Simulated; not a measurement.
# NiI2: parallel and opposed starts, part 2 of 2

Does NiI2 prefer parallel or opposed moments?

Plane-wave spin-polarised DFT; first run at PBEsol with U = 6 eV on Ni d; each input names its own settings.

So far. Step 2 (Order 1, typed as ferro +): The run ends ferromagnetic, with moments up to 1.51 μB.

The database entry behind the starting cell differs from later determinations by our own check (c about 0.7 % short), so it need not match the best structure at ambient conditions.

## Step 3: Order 2, typed as antiferro q=(0,0,1/2) +−

Level of this step: PBEsol with U = 6 eV on Ni d; plane-wave spin-polarised DFT, collinear, default PAW files, self-consistent single point.

Wavevectors q are in fractions of the reciprocal vectors of the first cell as typed.

Now an order with opposed moments, at the same cutoff and smearing.

To compare like with like, the orbital state of the lowest run so far is carried over.

The cell is doubled to 6 atoms to hold this order.

Contents of input.yaml:

```yaml
crystal:
  lattice:
    - [1.9515, 1.1266990503, 6.5566666667]
    - [-1.9515, 1.1266990503, 6.5566666667]
    - [0.0, -4.5067962012, 13.1133333334]
  atoms:
    - { symbol: Ni, position: [0.0, 0.0, 0.0], spin: 2.0 }
    - { symbol: Ni, position: [0.0, 0.0, 0.5], spin: -2.0 }
    - { symbol: I, position: [0.25, 0.25, 0.125] }
    - { symbol: I, position: [0.25, 0.25, 0.625] }
    - { symbol: I, position: [0.75, 0.75, 0.375] }
    - { symbol: I, position: [0.75, 0.75, 0.875] }
magnetization:
  spin_polarized: true
kpoints:
  mp_grid: { grid: [10, 10, 5] }
hamiltonian:
  xc: pbesol
  hubbard:
    occupation_matrices:
      a0_more:
        matrix:
          - [0.997, 0.0, 0.0, 0.0, 0.0]
          - [0.0, 0.9977, 0.0, 0.0, -0.0003]
          - [0.0, 0.0, 0.9977, -0.0003, 0.0]
          - [0.0, 0.0, -0.0003, 0.997, 0.0]
          - [0.0, -0.0003, 0.0, 0.0, 0.997]
      a0_less:
        matrix:
          - [0.9941, 0.0, 0.0, 0.0, 0.0]
          - [0.0, 0.4918, 0.0, 0.0, 0.3391]
          - [0.0, 0.0, 0.4918, 0.3391, 0.0]
          - [0.0, 0.0, 0.3391, 0.7649, 0.0]
          - [0.0, 0.3391, 0.0, 0.0, 0.7649]
    sites:
      - { site: 0, l: d, u_eff: 6.0, starting_ns: [{ spin: up, occupation_matrix: a0_more }, { spin: down, occupation_matrix: a0_less }] }
      - { site: 1, l: d, u_eff: 6.0, starting_ns: [{ spin: up, occupation_matrix: a0_less }, { spin: down, occupation_matrix: a0_more }] }
scf:
  occupations: { method: fermi_dirac, width: 0.02 }
  lower_state_search: "off"
checkpoint:
  write: ground.run
  compress: false
  write_wavefunctions: false
  write_every: 100000
output:
  write_density: true
  write_potential: true
  elf: true
  volumetric_format: npy
```

Command:

```console
> dft run input.yaml --threads 4 --pin off --max-ram 8192MiB --backend cpu --events-out ev --progress --plain --runs-dir out
```

Numbers of over 12 decimals in the logs are rounded to 6 here.

The log of the run:

```text
[...]
Crystal: 6 atoms, lattice volume = 172.998 Å³
Basis set: ecut = 420 eV, 3423 PW (Γ)
Bands: 65, of which v1, the nominal top of the filled ones, is band 52 counted from 1 (51 counted from 0)
Symmetry: 4 space group operations
[...]
k-points: 141 of 500
[...]
Starting moments: Σ|m| = 4 μB on 2 of 6 sites
Starting magnetic order: antiferromagnet; a translation exchanges its spin sublattices: spin-degenerate at every k-point
[...]
SCF iter   1: F=—  HF=-41346.492217 eV  |F-HF|=—  |Δ(HF+E_count)|=         —  Δρ=1.38e-1 (↑1.38e-1 ↓1.38e-1)  dr2=9.10e1  dr2_m=1.21e1  M=0.000 μB ∫|m|=0.799 μB  β_m=0.30  ethr=3.10e-3  ⟨swp⟩=7.2  Hψ=36501  notcnv=0  defer=114
[...]
SCF iter  18: F=-41336.327536 eV  HF=-41336.327536 eV  |F-HF|=4.66e-10  |Δ(HF+E_count)|=   6.67e-9  Δρ=9.36e-7 (↑9.36e-7 ↓9.36e-7)  dr2=1.35e-9  dr2_m=5.85e-10  M=0.000 μB ∫|m|=3.644 μB  ethr=9.62e-11  ⟨swp⟩=2.0  Hψ=20542  notcnv=0
SCF 1 converged in 18 iterations: F = -41336.327536 eV  dr2 = 1.35e-9
[...]
SCF converged after 18 iterations
Magnetization: 0.0000 μB (52.0000 up, 52.0000 down)
Absolute magnetization: 3.6387 μB (∫|ρ↑−ρ↓|, with the PAW one-centre terms)
[...]
Per-site moments (μB) at R_I (Å): [(1.506317, 1.149438), (-1.506317, 1.149438), (0.050757, 1.149438), (-0.050757, 1.149438), (-0.050757, 1.149438), (0.050757, 1.149438)]
Free energy (F): -41336.327536 eV
[...]
Internal energy: -41336.327536 eV  (E = F + TS)
E sigma→0 (E₀):  -41336.327536 eV
Fermi energy:    8.472012 eV
[...]
--- Specified on-site occupations, and those of the state reported ---
  electrons in the specified blocks: 16.9878 specified, 16.9944 found
  site 1 (l=d) ↑: largest change of an orbital's occupation 0.0101; electrons 3.5075 specified, 3.5118 found; spectral distance 0.0104
  site 0 (l=d) ↓: largest change of an orbital's occupation 0.0101; electrons 3.5075 specified, 3.5118 found; spectral distance 0.0104
[...]
--- Band table (eV; the first three rows and the last of 282) ---
  k-point 0 ↑: bands = [... 48 lower, 7.5697, 7.5989, 7.7643, 7.7667, 9.3781, 9.4047, 11.3522, 11.6020, ... 9 higher]
  k-point 1 ↑: bands = [... 48 lower, 7.2237, 7.4901, 7.5494, 7.6844, 9.3093, 9.3592, 11.4977, 12.0893, ... 9 higher]
  k-point 2 ↑: bands = [... 48 lower, 6.9023, 7.2227, 7.4527, 7.5818, 9.2487, 9.3326, 11.8713, 12.3983, ... 9 higher]
  k-point 140 ↓: bands = [... 48 lower, 6.6746, 6.9898, 7.0330, 7.9067, 9.1950, 9.5347, 11.2883, 12.3180, ... 9 higher]
Occupation matrices written to <dir>
```

Run time: 44 s. Hardware: 4 threads of Arm Neoverse V2, shared host; peak memory 2.4 GiB; 2.9 min of CPU time.

Site moment by atom:

```csv
atom,site moment (μB)
Ni1,1.51
Ni2,-1.51
I3,0.05
I4,-0.05
I5,-0.05
I6,0.05
```

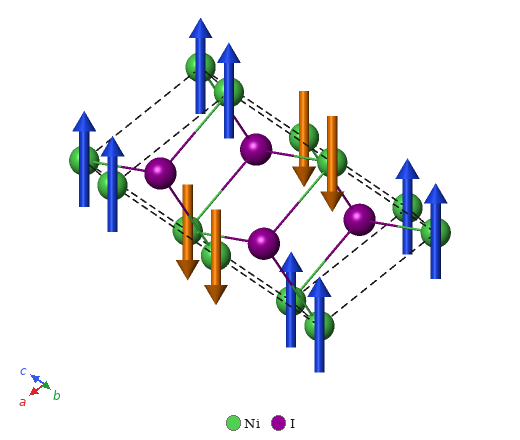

Site moment as arrows, the longest 1.51 μB. Up and down stand for the sign. Arrows give size and sign along the axis of quantisation, drawn up and down the page. The two directions have two colours. Bonds to atoms that aren't drawn are left out. Some periodic images of atoms are drawn too.

The run ends antiferromagnetic, with moments up to 1.51 μB, 0.504 meV an atom below the first run in free energy.

## Step 4: Run 3 (ferro +)

The density is converged from the given moments; the state reached depends on that start.

An open shell under U can end in several orbital states, so this order is run again from the occupation matrices of the lowest run so far.

Contents of input.yaml:

```yaml
crystal:
  lattice:
    - [1.9515, 1.1266990503, 6.5566666667]
    - [-1.9515, 1.1266990503, 6.5566666667]
    - [0.0, -2.2533981006, 6.5566666667]
  atoms:
    - { symbol: Ni, position: [0.0, 0.0, 0.0], spin: 2.0 }
    - { symbol: I, position: [0.25, 0.25, 0.25] }
    - { symbol: I, position: [0.75, 0.75, 0.75] }
magnetization:
  spin_polarized: true
kpoints:
  mp_grid: { grid: [10, 10, 10] }
hamiltonian:
  xc: pbesol
  hubbard:
    occupation_matrices:
      a0_more:
        matrix:
          - [0.9968, 0.0, 0.0, -0.0001, 0.0]
          - [0.0, 0.9975, 0.0, 0.0, -0.0003]
          - [0.0, 0.0, 0.9976, -0.0003, 0.0]
          - [-0.0001, 0.0, -0.0003, 0.9968, 0.0]
          - [0.0, -0.0003, 0.0, 0.0, 0.9967]
      a0_less:
        matrix:
          - [0.9943, 0.0, 0.0015, -0.0009, 0.0]
          - [0.0, 0.5011, 0.0, 0.0, 0.3363]
          - [0.0015, 0.0, 0.49, 0.3423, 0.0]
          - [-0.0009, 0.0, 0.3423, 0.7616, 0.0]
          - [0.0, 0.3363, 0.0, 0.0, 0.7648]
    sites:
      - { site: 0, l: d, u_eff: 6.0, starting_ns: [{ spin: up, occupation_matrix: a0_more }, { spin: down, occupation_matrix: a0_less }] }
scf:
  occupations: { method: fermi_dirac, width: 0.02 }
  lower_state_search: "off"
checkpoint:
  write: ground.run
  compress: false
  write_wavefunctions: false
  write_every: 100000
```

The log of the run:

```text
[...]
Per-site moments (μB) at R_I (Å): [(1.511091, 1.149438), (0.156770, 1.149438), (0.156770, 1.149438)]
Free energy (F): -20668.162256 eV
[...]
Internal energy: -20668.162256 eV  (E = F + TS)
E sigma→0 (E₀):  -20668.162256 eV
Fermi energy:    8.442769 eV
[...]
--- Specified on-site occupations, and those of the state reported ---
  electrons in the specified blocks: 8.4972 specified, 8.4940 found
[...]
Occupation matrices written to <dir>
[key lines of the parts left out:]
SCF converged after 16 iterations
Magnetization: 2.0000 μB (27.0000 up, 25.0000 down)
```

Wall time 28 s (4 threads); peak memory 1.4 GiB.

Site moment by atom:

```csv
atom,site moment (μB)
Ni1,1.51
I2,0.16
I3,0.16
```

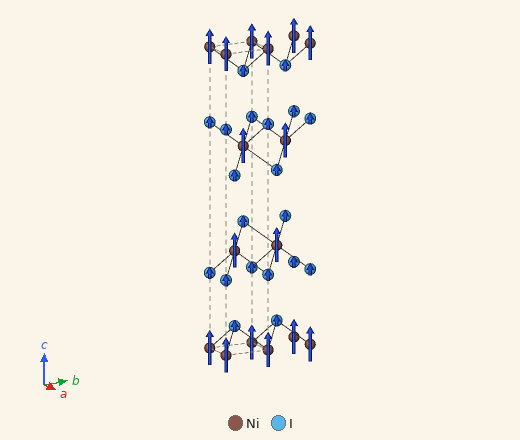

Site moment as arrows, the longest 1.51 μB. Up and down stand for the sign. Arrows give size and sign along the axis of quantisation, drawn up and down the page. Each arrow also spans its atom, so small moments look longer than they are. Bonds to atoms that aren't drawn are left out. 1×2×1 conventional cells are drawn. Some periodic images of atoms are drawn too.

The run ends ferromagnetic, with moments up to 1.51 μB.

It ends on the same state as the earlier run of this order.

## Step 5: Energies of the orders

Lowest of the starts tried; no proof of the ground state. Ranking, by row:

```csv
typed order,final state,order kept,energy over the lowest (meV an atom),energy (meV a magnetic atom),largest moment (μB),net moment (μB a cell),atoms
"antiferro q=(0,0,1/2) +-",antiferromagnetic,yes,0,0,1.506,0,6
ferro +,ferromagnetic,yes,0.504,1.512,1.511,2,3
```

## Step 6: Results

```yaml
lowest_state_found: antiferromagnetic (typed antiferro q=(0,0,1/2) +−)
largest_site_moment_in_that_state: 1.51 μB
net_moment_a_cell_in_that_state: 0 μB
next_state: ferromagnetic, 1.51 meV a magnetic atom higher
```

Of the runs that finished, the antiferromagnetic state from the start «antiferro q=(0,0,1/2) +−» lies lowest, with moments up to 1.51 μB, 1.5 meV a magnetic atom below the next, a ferromagnetic state. The two lowest states lie so close that the mesh, the functional or spin–orbit coupling could swap them. The moments on Ni change by no more than 1 % between the orders, so they keep their size.

**Limits.** Only 2 distinct end states were reached, which is no proof of the ground state: further patterns and wavevectors are not in the ranking. The cell is a database entry; whether it is the phase that this substance takes at low temperature was not checked, so the results belong to this structure alone. The program's own search for lower states was off in the run that this rests on.

[Logs and program files are shortened in this print: banners, set-up blocks, solver, clock and traceback lines can be left out without a mark of their own.]

[Logs are printed without paths, hosts, clocks, repeated set-up lines and the standing remarks that a program may print on its own settings, such as how far it seeks lower states.]

[Hosts, paths, dates, database ids (printed as entryN), source tags and the programs' standing remarks are cut or masked in the printed files.]

[Where a cell is said to come from a database of computed structures, the database is the Materials Project.]
